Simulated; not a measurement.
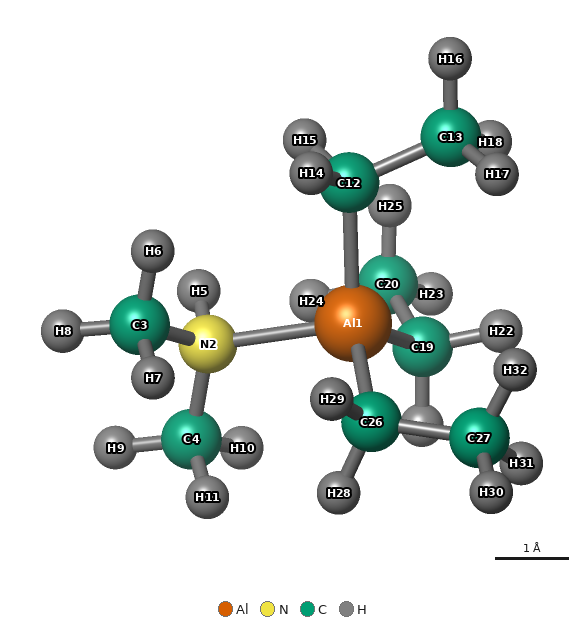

The structure as given in the input (ball-and-stick view, seen at a tilt; atoms are numbered from 1 in the order of the input). Sticks mark near contacts.

# C8H22AlN: single-point calculation

C8H22AlN (Al(NHMe2)Et3), multiplicity 3, computed with UKS wB97M-V/def2-mTZVP.

The geometry comes from this level: PBE-D4/def2-SVP.

Input:
```yaml
crystal:
  periodic: [false, false, false]
  atoms:
    - {symbol: Al, position_ang: [-0.032104, -0.111981, -0.251464]}
    - {symbol: N, position_ang: [0.167242, -0.053567, 1.842853]}
    - {symbol: C, position_ang: [0.869520, -1.244188, 2.361868]}
    - {symbol: C, position_ang: [-1.112679, 0.197320, 2.533707]}
    - {symbol: H, position_ang: [0.775623, 0.767785, 1.984530]}
    - {symbol: H, position_ang: [1.842753, -1.349932, 1.847403]}
    - {symbol: H, position_ang: [0.262838, -2.143853, 2.141605]}
    - {symbol: H, position_ang: [1.034515, -1.184133, 3.459837]}
    - {symbol: H, position_ang: [-0.981071, 0.277626, 3.634812]}
    - {symbol: H, position_ang: [-1.562912, 1.129960, 2.146213]}
    - {symbol: H, position_ang: [-1.807817, -0.636878, 2.318000]}
    - {symbol: C, position_ang: [1.901424, -0.175278, -0.793800]}
    - {symbol: C, position_ang: [2.112351, 0.189435, -2.275561]}
    - {symbol: H, position_ang: [2.332392, -1.185620, -0.601420]}
    - {symbol: H, position_ang: [2.505421, 0.520133, -0.161706]}
    - {symbol: H, position_ang: [3.178903, 0.167540, -2.593539]}
    - {symbol: H, position_ang: [1.567591, -0.505655, -2.951143]}
    - {symbol: H, position_ang: [1.732060, 1.208404, -2.505177]}
    - {symbol: C, position_ang: [-0.900632, 1.661518, -0.601221]}
    - {symbol: C, position_ang: [-0.147061, 2.876104, -0.033998]}
    - {symbol: H, position_ang: [-1.962730, 1.673931, -0.262514]}
    - {symbol: H, position_ang: [-0.969783, 1.764690, -1.709586]}
    - {symbol: H, position_ang: [-0.596407, 3.856683, -0.309660]}
    - {symbol: H, position_ang: [-0.106564, 2.868243, 1.080787]}
    - {symbol: H, position_ang: [0.909014, 2.902649, -0.380988]}
    - {symbol: C, position_ang: [-1.144823, -1.750241, -0.562845]}
    - {symbol: C, position_ang: [-1.720223, -1.806767, -1.992297]}
    - {symbol: H, position_ang: [-1.987734, -1.805159, 0.167214]}
    - {symbol: H, position_ang: [-0.539963, -2.668290, -0.373697]}
    - {symbol: H, position_ang: [-2.339150, -2.711168, -2.186836]}
    - {symbol: H, position_ang: [-2.363531, -0.926043, -2.209844]}
    - {symbol: H, position_ang: [-0.916463, -1.803267, -2.761502]}
basis:
  gaussian: {orbitals: def2-mTZVP, fitting: {mean_field: def2-universal-jkfit}}
magnetization: {spin_polarized: true, initial_magnetization: 2}
hamiltonian: {xc: {name: wB97M-V}}
scf: {omitted_lower_state_checks: [starts]}
```

Launched with:
```bash
dft run in.yaml --threads 4 --pin off --events-out ev --progress --plain --max-ram 6963MiB
```

The program's output:
```
Functional definition: wB97M-V
  name "wB97M-V"
  cite "Mardirossian & Head-Gordon, J. Chem. Phys. 144, 214110 (2016) doi:10.1063/1.4952647"
  cite "Becke, J. Chem. Phys. 107, 8554 (1997) doi:10.1063/1.475007"
  cite "Vydrov & Van Voorhis, J. Chem. Phys. 133, 244103 (2010) doi:10.1063/1.3521275"
  # Of w^i u^j: cxij and so on, Table III.
  parameter omega = 0.3/bohr
  parameter cx = 0.15
  parameter cx01 = 1.007
  parameter cx10 = 0.259
  parameter css00 = 0.443
  parameter css04 = -1.437
  parameter css10 = -4.535
  parameter css20 = -3.390
  parameter css43 = 4.278
  parameter cos00 = 1.000
  parameter cos10 = 1.358
  parameter cos20 = 2.924
  parameter cos21 = -8.812
  parameter cos60 = -1.390
  parameter cos61 = 9.142
  parameter b = 6.0
  parameter c = 0.01
  gx(w, u) = 1 - cx + cx01*u + cx10*w
  gss(w, u) = css00 + css04*u^4 + css10*w + css20*w^2 + css43*w^4*u^3
  gos(w, u) = cos00 + cos10*w + (cos20 + cos21*u)*w^2 + (cos60 + cos61*u)*w^6
  exchange = spin_sum(e_x_unif_sr(omega)*gx(b97_w, b97_u_x)) + cx*exact_x_sr(omega) + exact_x_lr(omega)
  correlation = spin_sum(e_c_pw_mod_same_spin*gss(b97_w, b97_u_same))
      + integral(e_c_pw_mod_opposite_spin*gos(b97_w_opposite, b97_u_opposite)) + vv10(b, c)
these checks for a lower state are left out or cut short: starts
1201 factors; integrals over basis functions are off by at most 4.0e-1 eV
1201 factors; integrals over basis functions are off by at most 3.3e-7 eV
mean field evaluation 1: about -16718.7239 eV, gradient 5.4e1 eV
mean field evaluation 2: about -16723.8993 eV, gradient 4.4e1 eV
mean field evaluation 4: about -16732.7238 eV, gradient 2.8e0 eV
mean field evaluation 8: about -16732.8748 eV, gradient 3.2e-1 eV
mean field evaluation 16: about -16732.8876 eV, gradient 5.5e-2 eV
mean field -16732.89622816 eV, -614.9225944203 hartree, gradient 4.3e-6 eV, S^2 2.010373; 0 other end points of the search recorded, 0 dependent functions left out
reference -16732.89630455 eV, -614.9225972279 hartree; 46, 44 occupied and 213, 215 virtual orbitals, 1201 factors
Total energy: -16732.89630455 eV, -614.9225972279 hartree
Checks for a lower state left out: starts
```

Results in brief:

- outcome: converged
- total energy: −16732.8963 eV
- ⟨S²⟩: 2.010
- SCF solution under orbital rotations: stable
- hardware: 4 threads of Arm Neoverse V1, 23 GiB of memory available, shared host
- wall time: 3.1 min (CPU time 12 min)
- peak memory: 2.5 GiB
